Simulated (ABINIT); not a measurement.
**A GW chain in ABINIT: SbSI (Pna2_1)**

Wanted: ground state, empty states, screening and self-energy for SbSI (Pna2_1).

Program: ABINIT 10.8.3. Level of theory: LDA and many-body steps on it, plane waves. Results are calculated unless marked as measured.

**The experiments to reproduce.**

- Gap 2 eV: indirect gap from absorption edge; optical absorption (earlier work); 80 K; bulk crystal (crystal from earlier literature) (quoted in “Charge carrier coupling to the soft phonon mode in a ferroelectric semiconductor”, 2022, arxiv:2205.10960).

Report form: the programs' logs are mostly left out.

## 1. Set-up

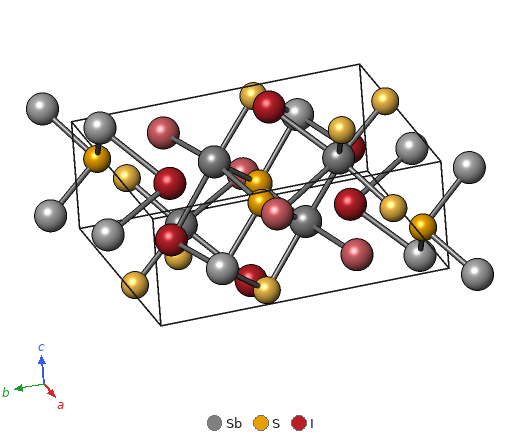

Start, viewed from a free direction; antimony grey, sulfur orange, iodine red. Some periodic images of atoms are drawn too.

The cell and positions are those that the Materials Project relaxed with its own functionals (PBE, PBE+U or r2SCAN), kept fixed. Spin-orbit coupling is left out unless a step names it.

## 2. Ground state

This step: ABINIT 10.8.3; DFT, LDA, plane waves, norm-conserving pseudopotentials.

The ground-state density comes first.

File run.abi:

```
acell 3*1.0 Angstrom
rprim 
  9.150549000000 0.000000000000 0.000000000000
  0.000000000000 10.702902000000 0.000000000000
  0.000000000000 0.000000000000 4.143220000000
ntypat 3
znucl 51 16 53
natom 12
typat 1 1 1 1 2 2 2 2 3 3 3 3
xred 
  0.604376000000 0.377816000000 0.281016000000
  0.395624000000 0.622184000000 0.781016000000
  0.895624000000 0.877816000000 0.781016000000
  0.104376000000 0.122184000000 0.281016000000
  0.350023000000 0.459803000000 0.267326000000
  0.649977000000 0.540197000000 0.767326000000
  0.149977000000 0.959803000000 0.767326000000
  0.850023000000 0.040197000000 0.267326000000
  0.009848000000 0.682230000000 0.260958000000
  0.990152000000 0.317770000000 0.760958000000
  0.490152000000 0.182230000000 0.760958000000
  0.509848000000 0.817770000000 0.260958000000
pp_dirpath "pseudos"
pseudos "Sb.upf, S.upf, I.upf"
ecut 40
ngkpt 2 2 4
nshiftk 1
shiftk 0 0 0
kptopt 1
chksymbreak 0
nband 102
occopt 1
tolvrs 1e-08
nstep 60
prtwf 0
optforces 0
optstress 0
indata_prefix "in"
outdata_prefix "out"
tmpdata_prefix "tmp"
```

Run with:

```sh
$ OMP_NUM_THREADS=1 mpirun -n 4 abinit run.abi > log
```

It took 13 min on 4 MPI ranks of Arm Neoverse V1, shared host; peak memory 1.3 GiB; 53 min of CPU time.

This step gave:

```yaml
total_energy: -42214.9220 eV
gap: 1.625 eV
k_of_the_valence_top: 0.5, 0, 0
k_of_the_conduction_bottom: 0.5, 0.5, 0
least_direct_gap: 1.670 eV
```

The gap is indirect, with the least direct gap 0.04 eV higher.

## 3. Empty states on the mesh, 2×1×4 mesh, 267 bands

The sums over transitions need many empty states on a uniform mesh; this step solves for them.

Edit run.abi of step 2 so:

```diff
@@ -25,3 +25,3 @@
 ecut 40
-ngkpt 2 2 4
+ngkpt 2 1 4
 nshiftk 1
@@ -30,9 +30,10 @@
 chksymbreak 0
-nband 102
-occopt 1
-tolvrs 1e-08
+iscf -2
+irdden 1
+istwfk *1
+nband 267
+nbdbuf 24
+tolwfr 1e-09
 nstep 60
-prtwf 0
-optforces 0
-optstress 0
+prtvol 0
 indata_prefix "in"
```

It took 22 min on 4 MPI ranks; peak memory 1.6 GiB; 88 min of CPU time.

Numbers from this step:

| Item | Value |
| --- | --- |
| gap | 1.919 eV |
| k of the valence top | 0.5, 0, 0 |
| k of the conduction bottom | 0, 0, 0 |
| least direct gap | 1.977 eV |
| k points computed | 6 |
| lowest point of the top converged band, above the valence top | 25.95 eV |

On this mesh the gap is 1.919 eV. The earlier step found 1.625 eV, so this mesh misses an edge.

## 4. Screening, 2×1×4 mesh, 243 bands, screening to 89.8 eV

The RPA dielectric matrix is built and inverted for each q.

This step: RPA screening on LDA, plane waves, norm-conserving pseudopotentials.

Edit run.abi of step 3 so:

```diff
@@ -30,10 +30,11 @@
 chksymbreak 0
-iscf -2
-irdden 1
 istwfk *1
-nband 267
-nbdbuf 24
-tolwfr 1e-09
-nstep 60
-prtvol 0
+occopt 1
+irdwfk 1
+optdriver 3
+nband 243
+ecuteps 3.3
+inclvkb 2
+awtr 1
+symchi 1
 indata_prefix "in"
```

Elapsed: 30 min, on 4 MPI ranks; peak memory 12 GiB.

Numbers from this step:

| Property | Result |
| --- | --- |
| ε∞ with local fields, on this mesh, along the program's q direction | 11.01 |
| the same without local fields | 12.85 |
| plasma frequency | 25.00 eV |
| plane waves in the screening matrix | 789 |

Local fields lower ε∞ by 14 %. On a Γ-centred mesh this coarse the value itself is usually too large, while a short band sum pulls it down.

## 5. Self-energy, 2×1×4 mesh, 243 bands, screening to 89.8 eV

The self-energy is evaluated for the states that the input lists, and the levels follow from it, in one-shot runs by the linearised quasiparticle equation.

This step: G0W0 on LDA, plane waves, norm-conserving pseudopotentials.

Edit run.abi of step 4 so:

```diff
@@ -33,8 +33,17 @@
 irdwfk 1
-optdriver 3
+optdriver 4
 nband 243
+gwcalctyp 0
+ecutsigx 40
+symsigma 1
+nkptgw 2
+kptgw 
+  0.5000000000 0.0000000000 0.0000000000
+  0.0000000000 0.0000000000 0.0000000000
+bdgw 
+  91 94
+  91 94
 ecuteps 3.3
-inclvkb 2
-awtr 1
-symchi 1
+irdscr 1
+ppmodel 1
 indata_prefix "in"
@@ -42 +51,2 @@
 tmpdata_prefix "tmp"
+gwmem 10
```

Elapsed: 1.8 min, on 4 MPI ranks; peak memory 2.6 GiB; 7.1 min of CPU time.

Numbers from this step:

| Quantity | Value |
| --- | --- |
| G0W0 gap on the points computed | 2.888 eV |
| starting gap on the mesh | 1.919 eV |
| k of the valence top | 0, 0, 0 |
| k of the conduction bottom | 0, 0, 0 |
| Z at the valence top | 0.772 |
| Z at the conduction bottom | 0.796 |
| least direct G0W0 gap on the computed points | 2.888 eV |

The gap on the mesh goes from 1.92 eV to 2.89 eV, a correction of +0.97 eV. The start differs from the 1.63 eV found before because the two sample other k points.

Limits: finite bands, cutoff and mesh; no spin-orbit coupling; coarse k mesh. v1 is the top filled band, c1 the lowest empty one. Levels before and after the correction, in eV, zero at the valence-band top of each column:

|  | conduction bottom | valence top |
| --- | --- | --- |
| Kohn-Sham | 1.92 | 0.00 |
| G0W0 | 2.89 | 0.00 |

|  | level | energy (eV) |
| --- | --- | --- |
| Kohn-Sham | Γ v2 | -0.229 |
| Kohn-Sham | Γ v1 | -0.057 |
| Kohn-Sham | Γ c1 | 1.919 |
| Kohn-Sham | Γ c2 | 1.944 |
| G0W0 | Γ v2 | -0.294 |
| G0W0 | Γ v1 | 0.000 |
| G0W0 | Γ c1 | 2.982 |
| G0W0 | Γ c2 | 2.888 |

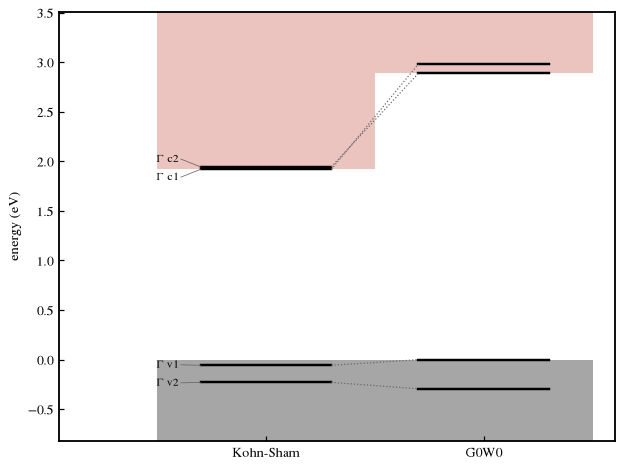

Levels before and after the correction. Shaded: valence and conduction bands.

## 6. Where the time went

Times are wall times on 4 MPI ranks of Arm Neoverse V1, shared host, good to a factor of about two.

| step | time | share | memory (GiB) |
| --- | --- | --- | --- |
| ground state | 13 min | 20 % | 1.3 |
| empty states on the mesh | 22 min | 33 % | 1.6 |
| screening | 30 min | 44 % | 12 |
| self-energy | 1.8 min | 3 % | 2.6 |

## 7. Outcome

```yaml
lda_gap: 1.63 eV, indirect (only 45 meV under the direct gap)
g0w0_gap_on_the_mesh: 2.89 eV
g0w0_gap_over_the_zone_rigid_shift: 2.59 eV
gw_settings: 2×1×4 mesh, 243 bands, screening to 89.8 eV, Godby-Needs plasmon pole
known_limits: not at the basis limit; no spin-orbit coupling; coarse k mesh
```

What this shows: G0W0 moves the gap on the mesh from 1.92 eV to 2.89 eV (+0.97 eV), with Z of 0.77 and 0.80 at the edges. The mesh misses the band edges by 0.29 eV in all; a rigid shift gives 2.59 eV for the zone. Local fields lower the RPA ε∞ on this mesh from 12.85 to 11.01; a Γ-centred mesh this coarse tends to raise both, most where the direct gap is narrow, while a short band sum lowers them. Only 2 of the mesh's irreducible points were corrected, so a valley elsewhere could overtake. Against experiment, by G0W0@LDA: the gap of 2.59 eV lies +0.59 eV from the measured 2 eV (indirect, 80 K, quoted 2022). The calculation has static nuclei and no excitons; a measured gap holds zero-point and thermal motion, which mostly lowers it. Bands and cutoff are finite, so the gap is not at the basis limit. The miss can reach some tenths of an eV and take either sign; the mesh is an error of its own. In the G0W0 run levels were corrected at 2 k points alone, so a gap called «on the mesh» is the least over those, and an edge elsewhere would be missed. A denser mesh or path gives a starting gap of 1.63 eV: the GW mesh misses a band edge, so its gaps are not the fundamental one. The 2×1×4 mesh is coarse for this cell, which bears on the long-range parts of exchange and screening. The many-body steps are scalar-relativistic: spin-orbit coupling is not in them.

[Paths, hosts, dates, memory and timing lines, banners, echoed tables and standing remarks are left out of the program output.]

[Logs are printed without paths, hosts, clocks, repeated set-up lines and the standing remarks that a program may print on its own settings, such as how far it seeks lower states.]

[Runs of the session that timed out or met a known fault of the program may be left out.]

[Hosts, paths, dates, database ids (printed as entryN), source tags and the programs' standing remarks are cut or masked in the printed files.]

[G0W0 gaps are taken among the corrected bands and points alone; a level outside them can change the order at an edge.]

[Where the unnamed code stands beside ABINIT at settings called matched, ABINIT's density can come from a denser mesh and the files from another edition; pairs whose starting gaps differed by over 0.03 eV were left out, so agreement reads better than it is.]
